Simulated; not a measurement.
**Gd$_{2}$CCl$_{2}$: geometry relaxation (part 1 of 2)**

Gd$_{2}$CCl$_{2}$ (5 atoms in the cell), computed with DFT, PBE, dispersion d3bj, plane waves, PAW, Ueff = 6 eV on Gd f, spin-polarised.

The structure derives from an entry of the Crystallography Open Database.

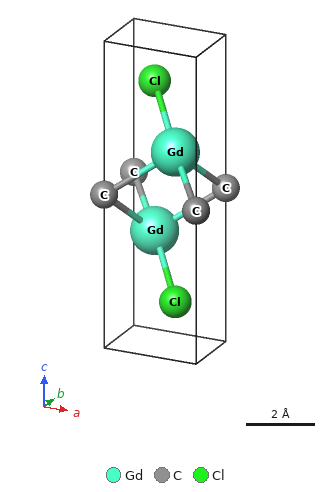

**Figure 1.** The structure as given in the input (ball-and-stick view of the cell of the calculation, seen slightly off an axis).

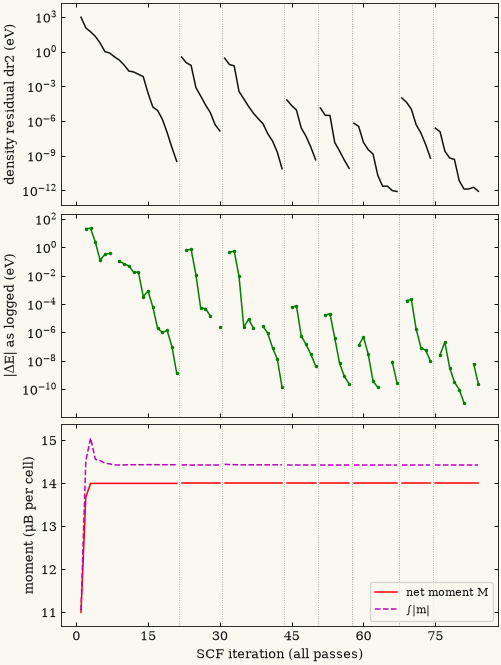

**Figure 2.** Convergence of the self-consistent field: density residual dr2, size of the energy change and magnetic moment against the SCF iteration. The dotted lines part the SCF passes of the relaxation: geometry steps, rejected trials and re-solves on a re-selected basis. The 8 passes take 7 to 21 iterations each, 84 in all. The net moment goes from 11.0 to 14.0 μB per cell.

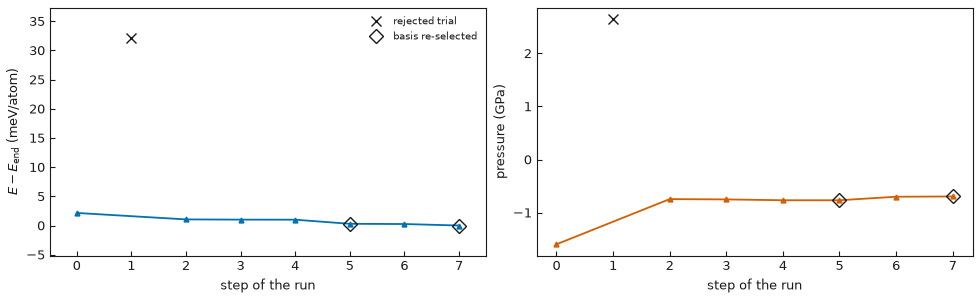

**Figure 3.** Progress of the relaxation, step by step (the first geometry is step 0 here and step 1 in the log).

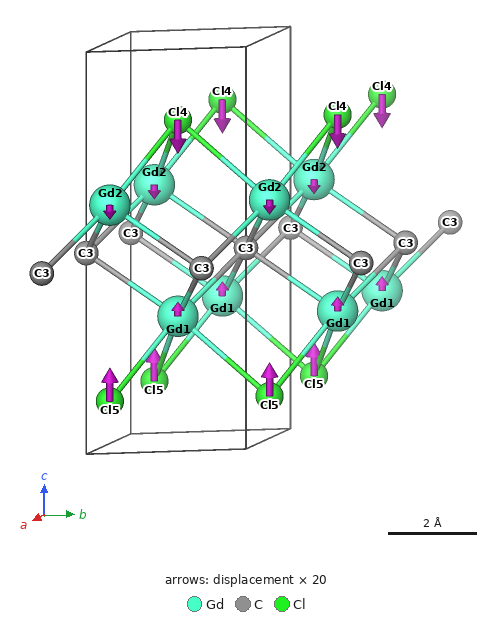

**Figure 4.** The starting structure with the displacements (without the part carried along by the change of the cell) as pink arrows, magnified 20 times (ball-and-stick view of the cell of the calculation, repeated 2 × 2 × 1, seen slightly off an axis). After 5 geometry steps the energy has fallen by 1.9 meV per atom. Largest force component: 0.14 eV/Å at the start, 0.0063 eV/Å at the end. Pressure: −1.60 GPa at the start and −0.69 GPa at the end. The line search rejected the trial step at point 1 (counted from 0) and went back. 1 further SCF at an unchanged geometry re-selected the plane-wave basis for the new cell. The largest moves relative to the cell, 0.040 Å, are those of Cl4 and Cl5. By element the largest moves are Cl 0.040 Å, Gd 0.017 Å. C stays in place. The drawn cell changes at constant volume: a = b 3.770 → 3.759 Å (−0.3 %), c 9.276 → 9.331 Å (+0.6 %). Among the contacts that change: Gd1–Cl5 2.804 → 2.791 Å, Gd1–C3 2.577 → 2.567 Å. The space group stays P-3m1 (No. 164). The energy change given includes the shifts at the re-selections in mid-walk, which come without any move. A last SCF at the same geometry on a re-selected plane-wave basis shifts the energy by −0.3 meV per atom. (Atoms are counted from 1 in the order of the input.)

These pictures come from the run below.

**The input**
```yaml
crystal:
  lattice:
    - [3.7702058676, 0.0, 0.0]
    - [-1.8851029338, 3.2650940588, 0.0]
    - [0.0, 0.0, 9.2762467954]
  atoms:
    - { symbol: Gd, position: [0.3333333333, 0.6666666667, 0.3512006951], spin: 7.64 }
    - { symbol: Gd, position: [0.6666666667, 0.3333333333, 0.6487993049], spin: 7.64 }
    - { symbol: C, position: [0.0, 0.0, 0.5] }
    - { symbol: Cl, position: [0.3333333333, 0.6666666667, 0.8393230996] }
    - { symbol: Cl, position: [0.6666666667, 0.3333333333, 0.1606769004] }
basis:
  ecutwfc: 300
  ecutrho_ratio: 4
kpoints:
  mp_grid: { grid: [6, 6, 2] }
hamiltonian:
  xc: pbe
  hubbard:
    sites:
      - { species: Gd, l: f, u_eff: 6.0, starting_ns: start.occupation_matrices }
    ns_hold: { iters: 6 }
  dispersion: d3bj
scf:
  occupations: { method: gaussian, width: 0.05 }
  lower_state_search: "off"
output:
  forces: true
  stress: true
  eigenvalues: true
  populations: true
magnetization:
  spin_polarized: true
relax:
  f_tol: 0.01
  max_steps: 40
  cell: { stress_tol: 0.1, fix: [volume] }
```

Launched with:
```bash
dft run input.yaml --threads 2 --pin off --max-ram 5120MiB --backend cpu --events-out ev --progress --plain --runs-dir out
```

**Log**
```
Warning: basis.ecutwfc = 300 eV is below the records' recommended 420 eV, and the density's cutoff is lower with it unless basis.ecutrho_ratio is high enough to keep the records' density cutoff: compare with a run at a higher cutoff
Warning: basis.ecutrho_ratio = 4 (ecutrho = 1200 eV) is below the records' recommended 1680 eV
Gd: projections on atomic orbitals take those of the free atom [Kr 4d10] 4f7 5s2 5p6 5d1 6s2, of charge +0.00 (hamiltonian.pseudopotentials.projection_atoms); the dataset's partial waves leave at most 2.5e-4 of an orbital's norm unspanned inside its sphere
C: projections on atomic orbitals take those of the free atom [He] 2s2 2p2, of charge +0.00 (hamiltonian.pseudopotentials.projection_atoms); the dataset's partial waves leave at most 3.7e-9 of an orbital's norm unspanned inside its sphere
Cl: projections on atomic orbitals take those of the free atom [Ne] 3s2 3p5, of charge +0.00 (hamiltonian.pseudopotentials.projection_atoms); the dataset's partial waves leave at most 2.1e-7 of an orbital's norm unspanned inside its sphere
hamiltonian.hubbard.sites[].starting_ns: atoms 0, 1 take their starting occupation matrices from start.occupation_matrices, whose run converged (SHA-256 )
Engine: dft, x86_64-unknown-linux-gnu
Pseudopotentials: kind: paw
Pseudopotential: Gd, paw, valence charge 18, recommended cutoff 420 eV (normal), Gd.paw
Pseudopotential: C, paw, valence charge 4, recommended cutoff 420 eV (normal), C.paw
Pseudopotential: Cl, paw, valence charge 7, recommended cutoff 420 eV (normal), Cl.paw
Functional definition: PBE
  parameter kappa = 0.804
  parameter beta = 0.06672455060314922
  exchange = pbe_x(kappa = kappa, mu = beta*pi^2/3)
  correlation = pbe_c(beta = beta)
Crystal: 5 atoms, lattice volume = 114.191 Å³
Basis set: ecut = 300 eV, 1359 PW (Γ), exchange–correlation on 48×48×108 points (8 copies of the dense FFT grid, shifted against one another)
Bands: 42, of which v1, the nominal top of the filled ones, is band 27 counted from 1 (26 counted from 0)
Symmetry: 12 space group operations
Space group: P-3m1 (ITA 164), of the structure as read, at distance tolerance 4.9e-5 Å
Magnetic group: BNS 164.85 (UNI 1315), of the structure as read, at distance tolerance 4.9e-5 Å
k-points: 14 of 72
Non-local potential: Gd, projectors of the file, l = 0: 3, l = 1: 2, l = 2: 2, l = 3: 3
Non-local potential: C, projectors of the file, l = 0: 2, l = 1: 2, l = 2: 1
Non-local potential: Cl, projectors of the file, l = 0: 2, l = 1: 2, l = 2: 2
PAW form: soft (Blöchl's): semilocal exchange-correlation on the pseudo side does not see the compensation charge
PAW one-centre angular grid: Gd, 590 points (default); XC on 64 Gauss nodes
PAW one-centre angular grid: C, 110 points (default); XC on 64 Gauss nodes
PAW one-centre angular grid: Cl, 110 points (default); XC on 64 Gauss nodes
Initial density: superposition of atomic densities (chi_scale 0.1, normalization cell, long waves kept whole (reshape's long-wave potential 1.92 eV rms))
Starting moments: Σ|m| = 15.28 μB on 2 of 5 sites
Initial wavefunctions: pseudopotential atomic-orbital guess
Functional: x = pbe(κ = 0.804, μ = 0.2195149727645171), c = pbe(β = 0.06672455060314922)
SCF iter   1: F=—  HF=-21126.890806 eV  |F-HF|=—  |Δ(HF+E_count)|=         —  Δρ=2.23e-1 (↑2.18e-1 ↓2.23e-1)  dr2=9.44e2  dr2_m=5.79e0  M=10.999 μB ∫|m|=11.049 μB  β_m=0.30  ethr=3.10e-3  ⟨swp⟩=8.1  Hψ=5656  notcnv=0  defer=1
preconditioner: auto → Kerker (q_TF=auto, 2.408 Å⁻¹)  [metal: Δε(μ)=0.009 eV  Ē_g=10.777 eV  σ=0.050 eV  W_gap=0.10  n_scr=36 (ndim 8)  ℏωp=23.0 eV  f_vac=0.037  D(μ)=45.00/eV (n_scr^D=1164)]
spin=Collinear: Kerker preconditioning applied to the charge; magnetization (m = ρ↑ − ρ↓) channel mixes plain (no charge-response kernel on spin).
SCF iter   2: F=—  HF=-21105.796104 eV  |F-HF|=—  |Δ(HF+E_count)|=    2.11e1  Δρ=2.39e-1 (↑6.78e-2 ↓2.39e-1)  dr2=1.13e2  dr2_m=1.92e1  M=13.682 μB ∫|m|=14.516 μB  β_m=1.00  ethr=3.10e-3  ⟨swp⟩=6.4  Hψ=3819  notcnv=0  defer=146
SCF iter   3: F=—  HF=-21083.908503 eV  |F-HF|=—  |Δ(HF+E_count)|=    2.19e1  Δρ=8.14e-2 (↑4.52e-2 ↓8.14e-2)  dr2=5.14e1  dr2_m=3.13e0  M=14.000 μB ∫|m|=15.054 μB  β_m=1.00  ethr=3.10e-3  ⟨swp⟩=4.8  Hψ=3793  notcnv=0  defer=84
SCF iter   4: F=—  HF=-21081.648807 eV  |F-HF|=—  |Δ(HF+E_count)|=    2.26e0  Δρ=2.77e-2 (↑2.77e-2 ↓2.22e-2)  dr2=2.05e1  dr2_m=5.43e-2  M=14.000 μB ∫|m|=14.561 μB  β_m=0.30  ethr=3.10e-3  ⟨swp⟩=4.1  Hψ=3370  notcnv=0  defer=114
SCF iter   5: F=—  HF=-21081.523097 eV  |F-HF|=—  |Δ(HF+E_count)|=   1.26e-1  Δρ=3.01e-2 (↑3.01e-2 ↓1.64e-2)  dr2=5.46e0  dr2_m=1.97e-1  M=14.000 μB ∫|m|=14.530 μB  β_m=1.00  ethr=3.10e-3  ⟨swp⟩=3.8  Hψ=2611  notcnv=0  defer=110
SCF iter   6: F=—  HF=-21081.208941 eV  |F-HF|=—  |Δ(HF+E_count)|=   3.14e-1  Δρ=1.89e-2 (↑1.89e-2 ↓1.18e-2)  dr2=1.00e0  dr2_m=7.04e-2  M=14.000 μB ∫|m|=14.469 μB  β_m=1.00  ethr=3.10e-3  ⟨swp⟩=4.8  Hψ=3049  notcnv=0  defer=91
SCF iter   7: F=—  HF=-21081.578742 eV  |F-HF|=—  |Δ(HF+E_count)|=   3.70e-1  Δρ=9.17e-3 (↑9.17e-3 ↓6.29e-3)  dr2=7.43e-1  dr2_m=5.87e-3  M=14.000 μB ∫|m|=14.454 μB  β_m=1.00  ethr=1.86e-3  ⟨swp⟩=2.8  Hψ=2661  notcnv=0  defer=96
Mixer restart at iter 7: flushing history
SCF iter   8: F=—  HF=-21081.944156 eV  |F-HF|=—  |Δ(HF+E_count)|=         —  Δρ=8.21e-3 (↑8.21e-3 ↓4.68e-3)  dr2=3.50e-1  dr2_m=6.79e-3  M=14.000 μB ∫|m|=14.430 μB  β_m=1.00  ethr=1.38e-3  ⟨swp⟩=3.2  Hψ=1835  notcnv=0  defer=96
SCF iter   9: F=—  HF=-21082.050141 eV  |F-HF|=—  |Δ(HF+E_count)|=   1.06e-1  Δρ=4.99e-3 (↑4.99e-3 ↓3.03e-3)  dr2=1.84e-1  dr2_m=4.22e-3  M=14.000 μB ∫|m|=14.427 μB  β_m=1.00  ethr=6.49e-4  ⟨swp⟩=3.2  Hψ=2112  notcnv=0  defer=92
SCF iter  10: F=—  HF=-21082.117999 eV  |F-HF|=—  |Δ(HF+E_count)|=   6.79e-2  Δρ=2.03e-3 (↑2.03e-3 ↓1.69e-3)  dr2=6.94e-2  dr2_m=1.69e-4  M=14.000 μB ∫|m|=14.430 μB  β_m=1.00  ethr=3.42e-4  ⟨swp⟩=4.5  Hψ=2817  notcnv=0  defer=92
SCF iter  11: F=—  HF=-21082.167641 eV  |F-HF|=—  |Δ(HF+E_count)|=   4.96e-2  Δρ=1.38e-3 (↑1.38e-3 ↓1.30e-3)  dr2=2.07e-2  dr2_m=6.47e-5  M=14.000 μB ∫|m|=14.434 μB  β_m=0.30  ethr=1.28e-4  ⟨swp⟩=2.6  Hψ=1985  notcnv=0  defer=92
Mixer restart at iter 11: flushing history
spin-set hold released at iteration 11 (site moments contracting): the magnetisation degrees of freedom join the quasi-Newton model from the next iteration; the mixer history was flushed
SCF iter  12: F=—  HF=-21082.185180 eV  |F-HF|=—  |Δ(HF+E_count)|=   1.75e-2  Δρ=9.58e-4 (↑9.58e-4 ↓9.31e-4)  dr2=1.73e-2  dr2_m=8.16e-6  M=14.000 μB ∫|m|=14.434 μB  β_m=0.62  ethr=3.84e-5  ⟨swp⟩=1.5  Hψ=1453  notcnv=0  defer=92
SCF iter  13: F=—  HF=-21082.202794 eV  |F-HF|=—  |Δ(HF+E_count)|=   1.76e-2  Δρ=4.65e-4 (↑4.39e-4 ↓4.65e-4)  dr2=1.09e-2  dr2_m=1.21e-5  M=14.000 μB ∫|m|=14.434 μB  β_m=0.75  ethr=3.20e-5  ⟨swp⟩=2.1  Hψ=1991  notcnv=0  defer=92
SCF iter  14: F=—  HF=-21082.202458 eV  |F-HF|=—  |Δ(HF+E_count)|=   3.36e-4  Δρ=3.54e-4 (↑3.54e-4 ↓3.26e-4)  dr2=6.80e-3  dr2_m=5.54e-6  M=14.000 μB ∫|m|=14.434 μB  β_m=0.87  ethr=2.02e-5  ⟨swp⟩=1.5  Hψ=1272  notcnv=0  defer=92
SCF iter  15: F=—  HF=-21082.201647 eV  |F-HF|=—  |Δ(HF+E_count)|=   8.11e-4  Δρ=1.83e-4 (↑1.83e-4 ↓1.22e-4)  dr2=2.61e-4  dr2_m=1.61e-5  M=14.000 μB ∫|m|=14.435 μB  β_m=0.91  ethr=1.26e-5  ⟨swp⟩=2.4  Hψ=1794  notcnv=0  defer=92
SCF iter  16: F=—  HF=-21082.201585 eV  |F-HF|=—  |Δ(HF+E_count)|=   6.25e-5  Δρ=6.69e-5 (↑5.08e-5 ↓6.69e-5)  dr2=1.60e-5  dr2_m=2.41e-7  M=14.000 μB ∫|m|=14.435 μB  β_m=0.94  ethr=4.83e-7  ⟨swp⟩=2.2  Hψ=1756  notcnv=0  defer=92
SCF iter  17: F=—  HF=-21082.201587 eV  |F-HF|=—  |Δ(HF+E_count)|=   1.92e-6  Δρ=3.10e-5 (↑3.10e-5 ↓2.43e-5)  dr2=8.07e-6  dr2_m=9.71e-8  M=14.000 μB ∫|m|=14.434 μB  β_m=0.89  ethr=2.95e-8  ⟨swp⟩=2.0  Hψ=1641  notcnv=0  defer=92
SCF iter  18: F=—  HF=-21082.201588 eV  |F-HF|=—  |Δ(HF+E_count)|=   9.84e-7  Δρ=1.09e-5 (↑1.09e-5 ↓1.07e-5)  dr2=1.39e-6  dr2_m=1.21e-8  M=14.000 μB ∫|m|=14.434 μB  β_m=0.95  ethr=1.49e-8  ⟨swp⟩=2.0  Hψ=1562  notcnv=0  defer=92
iter 19 did not close the SCF: its close was put off until two iterations running show no level that it waits for move by more than its bar (scf_convergence_deferred on its scf_iter line)
SCF iter  19: F=-21082.201589 eV  HF=-21082.201589 eV  |F-HF|=7.06e-8  |Δ(HF+E_count)|=   1.35e-6  Δρ=3.60e-6 (↑3.60e-6 ↓3.27e-6)  dr2=9.81e-8  dr2_m=9.86e-10  M=14.000 μB ∫|m|=14.434 μB  β_m=0.97  ethr=1.85e-10  ⟨swp⟩=13.0  Hψ=7984  notcnv=0
iter 20 did not close the SCF: its close was put off until two iterations running show no level that it waits for move by more than its bar (scf_convergence_deferred on its scf_iter line)
SCF iter  20: F=-21082.201589 eV  HF=-21082.201589 eV  |F-HF|=7.86e-10  |Δ(HF+E_count)|=   9.77e-8  Δρ=8.37e-7 (↑7.59e-7 ↓8.37e-7)  dr2=4.85e-9  dr2_m=1.65e-10  M=14.000 μB ∫|m|=14.434 μB  β_m=0.98  ethr=1.82e-10  ⟨swp⟩=2.8  Hψ=3722  notcnv=0
SCF iter  21: F=-21082.201589 eV  HF=-21082.201589 eV  |F-HF|=1.78e-10  |Δ(HF+E_count)|=   1.26e-9  Δρ=2.83e-7 (↑2.56e-7 ↓2.83e-7)  dr2=3.19e-10  dr2_m=2.47e-11  M=14.000 μB ∫|m|=14.434 μB  ethr=8.99e-12  ⟨swp⟩=1.6  Hψ=3092  notcnv=0
SCF 1 converged in 21 iterations: F = -21082.201589 eV  dr2 = 3.19e-10
  greatest PAW one-centre occupation: 1.001 electrons in one spin orbital (limit 2), on the Gd atom at site 1 (counted from 0), in its partial waves of l = 0
relax step   1: F+E_penalty+E_count = -21082.20158907 eV  Δ(F+E_penalty+E_count) = +0.000e0 eV  max|allowed force component| = 1.372e-1 eV/Å  Δτ_max = 0.0000 Å  P = -1.595 GPa  Ω = 114.191 Å³  fix = [volume]  reactions: volume -1.595 GPa  (21 SCF iters, dr2 threshold 1.00e-7 eV, accepted)
Initial density: handed on by an earlier stage of this run
Starting moments: Σ|m| = 15.28 μB on 2 of 5 sites; this step starts from the density that it was given
Initial wavefunctions: those handed on with the density
iter 1 solved again at ethr=6.32e-4 eV; its pass at ethr=3.10e-3 eV (dr2=3.41e-1 eV) is discarded
SCF iter   1: F=—  HF=-21080.707107 eV  |F-HF|=—  |Δ(HF+E_count)|=         —  Δρ=6.60e-2 (↑5.51e-2 ↓6.60e-2)  dr2=3.39e-1  dr2_m=3.79e0  M=14.000 μB ∫|m|=14.429 μB  β_m=0.30  ethr=6.32e-4  ⟨swp⟩=1.2  Hψ=5983  notcnv=0
preconditioner: auto → Resta (q_TF=auto, 2.408 Å⁻¹)  ε∞=4.1  [insulator: Δε(μ)=0.552 eV  Ē_g=13.905 eV  σ=0.050 eV  W_gap=1.00  n_scr=36 (ndim 8)  ℏωp=24.6 eV  f_vac=0.128  D(μ)=0.00/eV (n_scr^D=0)  ε∞_Penn≈4.1]
spin=Collinear: Resta preconditioning applied to the charge; magnetization (m = ρ↑ − ρ↓) channel mixes plain (no charge-response kernel on spin).
SCF iter   2: F=—  HF=-21081.328391 eV  |F-HF|=—  |Δ(HF+E_count)|=   6.21e-1  Δρ=4.75e-2 (↑3.98e-2 ↓4.75e-2)  dr2=1.08e-1  dr2_m=1.98e0  M=14.000 μB ∫|m|=14.432 μB  β_m=0.65  ethr=6.27e-4  ⟨swp⟩=2.1  Hψ=2355  notcnv=0
SCF iter   3: F=—  HF=-21082.062979 eV  |F-HF|=—  |Δ(HF+E_count)|=   7.35e-1  Δρ=3.73e-3 (↑3.73e-3 ↓3.30e-3)  dr2=6.38e-2  dr2_m=4.22e-3  M=14.000 μB ∫|m|=14.425 μB  β_m=0.58  ethr=2.01e-4  ⟨swp⟩=2.6  Hψ=2558  notcnv=0  defer=98
SCF iter   4: F=—  HF=-21082.051354 eV  |F-HF|=—  |Δ(HF+E_count)|=   1.16e-2  Δρ=5.89e-4 (↑5.06e-4 ↓5.89e-4)  dr2=7.69e-4  dr2_m=1.70e-4  M=14.000 μB ∫|m|=14.429 μB  β_m=0.73  ethr=1.18e-4  ⟨swp⟩=2.3  Hψ=1888  notcnv=0  defer=98
SCF iter   5: F=—  HF=-21082.051302 eV  |F-HF|=—  |Δ(HF+E_count)|=   5.22e-5  Δρ=1.71e-4 (↑1.45e-4 ↓1.71e-4)  dr2=1.43e-4  dr2_m=9.82e-6  M=14.000 μB ∫|m|=14.429 μB  β_m=0.83  ethr=1.42e-6  ⟨swp⟩=2.7  Hψ=2127  notcnv=0  defer=98
SCF iter   6: F=—  HF=-21082.051350 eV  |F-HF|=—  |Δ(HF+E_count)|=   4.80e-5  Δρ=5.59e-5 (↑5.59e-5 ↓4.95e-5)  dr2=2.48e-5  dr2_m=2.29e-7  M=14.000 μB ∫|m|=14.428 μB  β_m=0.90  ethr=2.65e-7  ⟨swp⟩=2.5  Hψ=1664  notcnv=0  defer=98
SCF iter   7: F=—  HF=-21082.051364 eV  |F-HF|=—  |Δ(HF+E_count)|=   1.44e-5  Δρ=3.41e-5 (↑3.41e-5 ↓2.23e-5)  dr2=5.42e-6  dr2_m=1.31e-7  M=14.000 μB ∫|m|=14.428 μB  β_m=0.90  ethr=4.59e-8  ⟨swp⟩=2.0  Hψ=1738  notcnv=0  defer=98
Mixer restart at iter 7: flushing history
SCF iter   8: F=—  HF=-21082.051379 eV  |F-HF|=—  |Δ(HF+E_count)|=         —  Δρ=8.29e-6 (↑8.29e-6 ↓7.33e-6)  dr2=4.87e-7  dr2_m=9.08e-9  M=14.000 μB ∫|m|=14.428 μB  β_m=0.90  ethr=1.00e-8  ⟨swp⟩=2.5  Hψ=1765  notcnv=0  defer=98
SCF iter   9: F=-21082.051382 eV  HF=-21082.051382 eV  |F-HF|=1.70e-7  |Δ(HF+E_count)|=   2.49e-6  Δρ=4.17e-6 (↑4.17e-6 ↓3.96e-6)  dr2=1.38e-7  dr2_m=6.11e-10  M=14.000 μB ∫|m|=14.428 μB  ethr=9.02e-10  ⟨swp⟩=10.6  Hψ=4574  notcnv=0
SCF 2 converged in 9 iterations: F = -21082.051382 eV  dr2 = 1.38e-7
[... from here on the iterations of each SCF are left out, up to the last one ...]
relax step   2: F+E_penalty+E_count = -21082.05138208 eV  Δ(F+E_penalty+E_count) = +1.502e-1 eV  max|allowed force component| = 1.445e0 eV/Å  Δτ_max = 0.1497 Å  P = +2.651 GPa  Ω = 114.191 Å³  energy of the carried Pulay correction = -3.847e-15 eV  fix = [volume]  (9 SCF iters, dr2 threshold 5.00e-7 eV, rejected (line search))
preconditioner: auto → Resta (q_TF=auto, 2.408 Å⁻¹)  ε∞=4.2  [insulator: Δε(μ)=0.253 eV  Ē_g=13.840 eV  σ=0.050 eV  W_gap=1.00  n_scr=36 (ndim 8)  ℏωp=24.6 eV  f_vac=0.083  D(μ)=0.00/eV (n_scr^D=0)  ε∞_Penn≈4.2]
spin=Collinear: Resta preconditioning applied to the charge; magnetization (m = ρ↑ − ρ↓) channel mixes plain (no charge-response kernel on spin).
the search or the solves at the SCF's close seem to have found levels that the self-consistency loop had missed (the run counts 1). By its estimate they hold under 1e-12 electrons; where the run keeps them, the occupations were computed again with them
SCF 3 converged in 13 iterations: F = -21082.207127 eV  dr2 = 7.33e-11
```

Cost: the run behind this (5 atoms in its input) needed 35 s (wall time) on 2 threads of Intel Xeon Platinum 8175M (Skylake/Cascade Lake), with a peak memory of 0.51 GiB. The host was shared, and the program was a development build.
